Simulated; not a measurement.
# AlGeF (triplet): from Hartree-Fock to the top rungs at distance Al2–Ge3 = 5.341 Å, cc-pVDZ, part 2 of 2

Gaussian basis; cc-pVDZ, core rule «outside noble gas», up to 20 orbitals frozen. The steps go on from the part before.

**8. CCSDT(Q) on UHF**

File in.yaml:

```yaml
crystal:
  periodic: [false, false, false]
  atoms:
    - {symbol: F, position_ang: [0.000000, 0.000000, -2.879133]}
    - {symbol: Al, position_ang: [0.000000, 0.000000, -1.230933]}
    - {symbol: Ge, position_ang: [0.000000, 0.000000, 4.110067]}
basis:
  gaussian: {orbitals: cc-pVDZ}
magnetization: {spin_polarized: true, initial_magnetization: 2}
correlation: {method: ccsdt_q, electrons: outside_noble_gas}
```

Command:

```sh
dft run in.yaml --threads 1 --pin off --events-out ev --progress --plain --max-ram 2393MiB
```

The program printed:

```text
Functional definition: HF
  name "HF"
  cite "Fock, Z. Phys. 61, 126 (1930) doi:10.1007/BF01340294"
  parent pbe
  exchange = exact_x
  correlation = 0
1052 factors; integrals over basis functions are off by at most 2.6e-7 eV
mean field evaluation 1: about -65760.1175 eV, gradient 2.1e1 eV
mean field evaluation 2: about -65760.1474 eV, gradient 2.1e1 eV
mean field evaluation 4: about -65762.0824 eV, gradient 1.6e0 eV
mean field evaluation 8: about -65762.1291 eV, gradient 2.4e-1 eV
mean field evaluation 16: about -65762.1301 eV, gradient 2.7e-6 eV
mean field evaluation 32: about -65762.1474 eV, gradient 1.2e-2 eV
mean field evaluation 64: about -65762.1301 eV, gradient 2.4e-3 eV
mean field evaluation 96: about -65762.1428 eV, gradient 1.3e-1 eV
mean field evaluation 128: about -65762.1298 eV, gradient 1.1e-1 eV
mean field evaluation 160: about -65759.3001 eV, gradient 2.6e-3 eV
mean field evaluation 192: about -65759.2413 eV, gradient 8.3e-1 eV
mean field evaluation 224: about -65756.8207 eV, gradient 1.9e1 eV
mean field evaluation 256: about -65758.5715 eV, gradient 1.3e1 eV
mean field evaluation 288: about -65759.2998 eV, gradient 1.3e-1 eV
mean field evaluation 320: about -65759.2701 eV, gradient 7.8e-4 eV
mean field evaluation 352: about -65759.3087 eV, gradient 1.2e-1 eV
mean field evaluation 384: about -65759.3197 eV, gradient 6.4e-4 eV
mean field evaluation 416: about -65758.1582 eV, gradient 7.4e0 eV
mean field evaluation 448: about -65762.1301 eV, gradient 1.8e-4 eV
mean field evaluation 480: about -65759.3000 eV, gradient 7.0e-2 eV
mean field evaluation 512: about -65759.2717 eV, gradient 7.7e-4 eV
mean field evaluation 544: about -65759.3090 eV, gradient 8.9e-2 eV
mean field evaluation 576: about -65759.3092 eV, gradient 2.4e-3 eV
mean field -65762.14817024 eV, -2416.7143700715 hartree, gradient 1.8e-6 eV, S^2 2.008978; 16 other end points of the search recorded, 0 dependent functions left out
determinant -65762.14817024 eV, -2416.7143700715 hartree, with singles and doubles -65770.42681159 eV, -2417.0186045295 hartree
determinant -65762.13009473 eV, -2416.7137058087 hartree, with singles and doubles -65770.41644348 eV, -2417.0182235083 hartree
determinant -65759.31966930 eV, -2416.6104245790 hartree, with singles and doubles -65766.72027683 eV, -2416.8823918893 hartree
determinant -65759.30928293 eV, -2416.6100428869 hartree, with singles and doubles -65766.70611771 eV, -2416.8818715514 hartree
determinant -65759.30919201 eV, -2416.6100395458 hartree, with singles and doubles -65766.71054418 eV, -2416.8820342210 hartree
determinant -65759.30012493 eV, -2416.6097063366 hartree, with singles and doubles -65766.69751866 eV, -2416.8815555422 hartree
determinant -65759.27169452 eV, -2416.6086615384 hartree, with singles and doubles -65766.67219973 eV, -2416.8806250884 hartree
determinant -65759.27006430 eV, -2416.6086016290 hartree, with singles and doubles -65766.67042033 eV, -2416.8805596968 hartree
determinant -65762.14817024 eV, -2416.7143700715 hartree, with singles and doubles -65770.42710515 eV, -2417.0186153177 hartree
determinant -65762.13009473 eV, -2416.7137058087 hartree, with singles and doubles -65770.41670941 eV, -2417.0182332814 hartree
20 core orbitals not correlated: weight in the atoms' cores, before any rotation towards them, 1.000 or more for the frozen orbitals, at most 0.000 for the correlated occupied ones
reference -65762.14817024 eV, -2416.7143700715 hartree; 8, 6 occupied and 31, 33 virtual orbitals, 1052 factors
second order -7.48980116 eV of doubles, -0.00000000 eV of singles
cycle   1  -7.86240671 eV  change   -3.7e-1 eV  update   1.1e-1
cycle   2  -8.21665921 eV  change   -3.5e-1 eV  update   5.4e-2
cycle   3  -8.42865788 eV  change   -2.1e-1 eV  update   3.1e-2
cycle   4  -8.43047086 eV  change   -1.8e-3 eV  update   8.1e-3
cycle   5  -8.42799755 eV  change    2.5e-3 eV  update   4.5e-3
cycle   6  -8.42983370 eV  change   -1.8e-3 eV  update   1.4e-3
cycle   7  -8.43017572 eV  change   -3.4e-4 eV  update   6.2e-4
cycle   8  -8.42978957 eV  change    3.9e-4 eV  update   2.9e-4
cycle   9  -8.42969123 eV  change    9.8e-5 eV  update   1.3e-4
cycle  10  -8.42979890 eV  change   -1.1e-4 eV  update   6.6e-5
cycle  11  -8.42979075 eV  change    8.2e-6 eV  update   3.4e-5
cycle  12  -8.42980507 eV  change   -1.4e-5 eV  update   2.0e-5
cycle  13  -8.42980487 eV  change    2.0e-7 eV  update   1.1e-5
cycle  14  -8.42980945 eV  change   -4.6e-6 eV  update   7.7e-6
cycle  15  -8.42980243 eV  change    7.0e-6 eV  update   4.8e-6
cycle  16  -8.42979816 eV  change    4.3e-6 eV  update   2.7e-6
cycle  17  -8.42979728 eV  change    8.8e-7 eV  update   1.7e-6
perturbative correction -0.01615662 eV, -0.0005937449 hartree
Total energy: -65770.59412415 eV, -2417.0247531526 hartree
```

Wall time 74 s (1 thread of Intel Xeon Platinum 8488C, shared host); peak memory 0.52 GiB.

From the report: ⟨S²⟩ of the determinant 2.009 (pure triplet: 2.00); correlation -8.4460 eV; T1 0.015; largest double amplitude 0.11.

**9. CASSCF and MRCISD+Q, 4 electrons in 4 orbitals**

in.yaml: that of step 8 with these lines changed.

```diff
@@ -8,3 +8,3 @@
   gaussian: {orbitals: cc-pVDZ}
-magnetization: {spin_polarized: true, initial_magnetization: 2}
-correlation: {method: ccsdt_q, electrons: outside_noble_gas}
+magnetization: {spin_polarized: false, initial_magnetization: 2}
+correlation: {method: fic_mrcisd_q, electrons: outside_noble_gas, active_space: {window: {electrons: 4, orbitals: 4}}}
```

Launched as before.

The program printed:

```text
Functional definition: HF
  name "HF"
  cite "Fock, Z. Phys. 61, 126 (1930) doi:10.1007/BF01340294"
  parent pbe
  exchange = exact_x
  correlation = 0
640 factors; integrals over basis functions are off by at most 8.8e-4 eV
mean field evaluation 1: about -65760.0541 eV, gradient 3.0e1 eV
mean field evaluation 2: about -65760.0569 eV, gradient 3.0e1 eV
mean field evaluation 4: about -65762.0252 eV, gradient 1.3e0 eV
mean field evaluation 8: about -65762.0369 eV, gradient 7.5e-4 eV
mean field evaluation 16: about -65762.0456 eV, gradient 1.8e-1 eV
mean field evaluation 32: about -65762.0369 eV, gradient 3.1e-4 eV
mean field evaluation 64: about -65762.0369 eV, gradient 4.1e-5 eV
mean field -65762.05458415 eV, -2416.7109308460 hartree, gradient 8.3e-7 eV, S^2 2.000000; 7 other end points of the search recorded, 0 dependent functions left out
reference -65762.05458415 eV, -2416.7109308460 hartree; 28, 26 occupied and 31, 33 virtual orbitals, 640 factors
state -65762.49308126 eV, -2416.7270453175 hartree
contracted CI cycle   1: correlation 0.00000000 eV, 0.0000000000 hartree, residual 3.08e1 eV
contracted CI cycle   2: correlation -6.98026528 eV, -0.2565200175 hartree, residual 3.94e0 eV
contracted CI cycle   3: correlation -7.19515365 eV, -0.2644170196 hartree, residual 1.37e0 eV
contracted CI cycle   4: correlation -7.22019349 eV, -0.2653372168 hartree, residual 3.94e-1 eV
contracted CI cycle   5: correlation -7.22273152 eV, -0.2654304877 hartree, residual 1.27e-1 eV
contracted CI cycle   6: correlation -7.22295484 eV, -0.2654386945 hartree, residual 3.90e-2 eV
contracted CI cycle   7: correlation -7.22298068 eV, -0.2654396440 hartree, residual 1.34e-2 eV
contracted CI cycle   8: correlation -7.22298323 eV, -0.2654397379 hartree, residual 3.23e-3 eV
contracted CI cycle   9: correlation -7.22298341 eV, -0.2654397445 hartree, residual 1.25e-3 eV
contracted CI cycle  10: correlation -7.22298343 eV, -0.2654397453 hartree, residual 3.50e-4 eV
state -65762.49308126 eV, -2416.7270453175 hartree; corrected -65770.43220111 eV, -2417.0188025906 hartree
Total energy: -65770.43220111 eV, -2417.0188025906 hartree
```

Wall time 15 s (1 thread of Intel Xeon Platinum 8488C, shared host).

From the report: 8 determinants; active occupations 1.93, 1.00, 1.00, 0.07.

**10. CASSCF and NEVPT2, 4 electrons in 4 orbitals**

in.yaml: that of step 9 with these lines changed.

```diff
@@ -9,2 +9,2 @@
 magnetization: {spin_polarized: false, initial_magnetization: 2}
-correlation: {method: fic_mrcisd_q, electrons: outside_noble_gas, active_space: {window: {electrons: 4, orbitals: 4}}}
+correlation: {method: sc_nevpt2, electrons: outside_noble_gas, active_space: {window: {electrons: 4, orbitals: 4}}}
```

The command is unchanged.

The program printed:

```text
Functional definition: HF
  name "HF"
  cite "Fock, Z. Phys. 61, 126 (1930) doi:10.1007/BF01340294"
  parent pbe
  exchange = exact_x
  correlation = 0
640 factors; integrals over basis functions are off by at most 8.8e-4 eV
mean field evaluation 1: about -65760.0541 eV, gradient 3.0e1 eV
mean field evaluation 2: about -65760.0569 eV, gradient 3.0e1 eV
mean field evaluation 4: about -65762.0252 eV, gradient 1.3e0 eV
mean field evaluation 8: about -65762.0369 eV, gradient 7.5e-4 eV
mean field evaluation 16: about -65762.0456 eV, gradient 1.8e-1 eV
mean field evaluation 32: about -65762.0369 eV, gradient 3.1e-4 eV
mean field evaluation 64: about -65762.0369 eV, gradient 4.1e-5 eV
mean field -65762.05458415 eV, -2416.7109308460 hartree, gradient 8.3e-7 eV, S^2 2.000000; 7 other end points of the search recorded, 0 dependent functions left out
reference -65762.05458415 eV, -2416.7109308460 hartree; 28, 26 occupied and 31, 33 virtual orbitals, 640 factors
state -65762.49308126 eV, -2416.7270453175 hartree
state -65762.49308126 eV, -2416.7270453175 hartree; corrected -65769.66764869 eV, -2416.9907058076 hartree
Total energy: -65769.66764869 eV, -2416.9907058076 hartree
```

Run time: 14 s. Hardware: 1 thread of Intel Xeon Platinum 8488C, shared host.

From the report: 8 determinants; active occupations 1.93, 1.00, 1.00, 0.07.

**11. All levels against the top one**

The yardstick is UCCSDT(Q), where the cluster series has nearly closed. Rows without a time come out of other runs: HF, MP2 and CCSD of CCSD(T), CCSDT of CCSDT(Q), CASSCF and MRCISD of the multireference runs.

Differences are taken before rounding.

| method | energy from the lowest RHF (meV) | from UCCSDT(Q) (meV) | time |
| --- | --- | --- | --- |
| RHF | 0.0 | +8539.5 |  |
| UHF | -93.4 | +8446.1 |  |
| RMP2 | -7570.6 | +968.9 |  |
| UMP2 | -7583.2 | +956.4 |  |
| CISD | -7535.2 | +1004.4 | 12 s |
| RCCSD | -8360.9 | +178.6 |  |
| UCCSD | -8372.3 | +167.2 |  |
| RCCSD(T) | -8497.9 | +41.7 | 13 s |
| UCCSD(T) | -8507.3 | +32.2 | 30 s |
| BCCD(T) | -8502.7 | +36.8 | 11 s |
| RCCSDT | -8514.4 | +25.1 |  |
| UCCSDT | -8523.4 | +16.2 |  |
| RCCSDT(Q) | -8527.9 | +11.6 | 62 s |
| UCCSDT(Q) | -8539.5 | 0 | 74 s |
| CASSCF pair | -438.5 | +8101.0 |  |
| NEVPT2 pair | -7613.1 | +926.5 | 14 s |
| MRCISD pair | -7661.5 | +878.1 |  |
| MRCISD+Q pair | -8377.6 | +161.9 | 15 s |

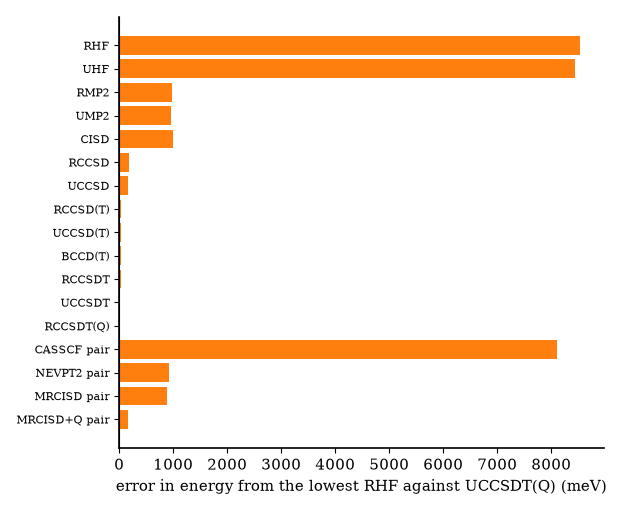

Error of each method against UCCSDT(Q).

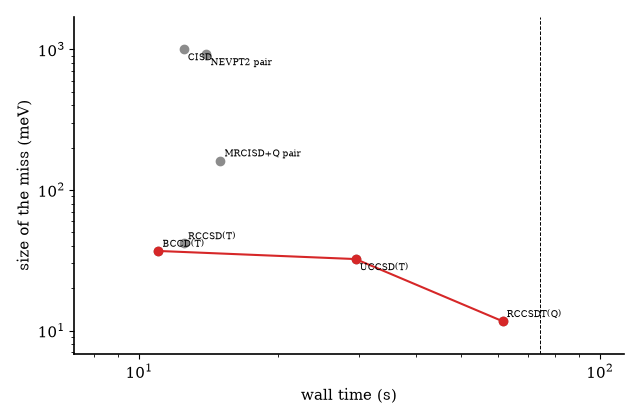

Miss against cost. Red marks the levels that no quicker level drawn beats (of those quicker than the yardstick), and the dashed line is the time of UCCSDT(Q). Times are from a shared host.

**12. Summary of results**

What follows sums up all 2 parts.

```
                         quantity                                                   value
   UCCSDT(Q) below the RHF energy                                              -8.5395 eV
              RMP2 from UCCSDT(Q)                                              +968.9 meV
              UMP2 from UCCSDT(Q)                                              +956.4 meV
             RCCSD from UCCSDT(Q)                                              +178.6 meV
          RCCSD(T) from UCCSDT(Q)                                               +41.7 meV
          UCCSD(T) from UCCSDT(Q)                                               +32.2 meV
         RCCSDT(Q) from UCCSDT(Q)                                               +11.6 meV
       NEVPT2 pair from UCCSDT(Q)                                              +926.5 meV
     MRCISD+Q pair from UCCSDT(Q)                                              +161.9 meV
levels within 1 kcal/mol (43 meV)  RCCSD(T), UCCSD(T), BCCD(T), RCCSDT, UCCSDT, RCCSDT(Q)
                    T1 diagnostic                                                   0.018
```

In words: RCCSD(T) lands +41.7 meV from the yardstick (0.5 % of the correlation energy). Of the multireference levels listed MRCISD+Q pair comes nearest in total energy (+161.9 meV), which doesn't show that its space is the better one. These misses are within one basis, not against nature; the frozen cores of restricted and unrestricted runs differ, which can shift their rows.

For cost: RCCSDT(Q) gets within 11.6 meV in 62 s, where UCCSDT(Q) took 74 s; the quickest level in the cost chart, BCCD(T), takes 11 s and misses by 36.8 meV.
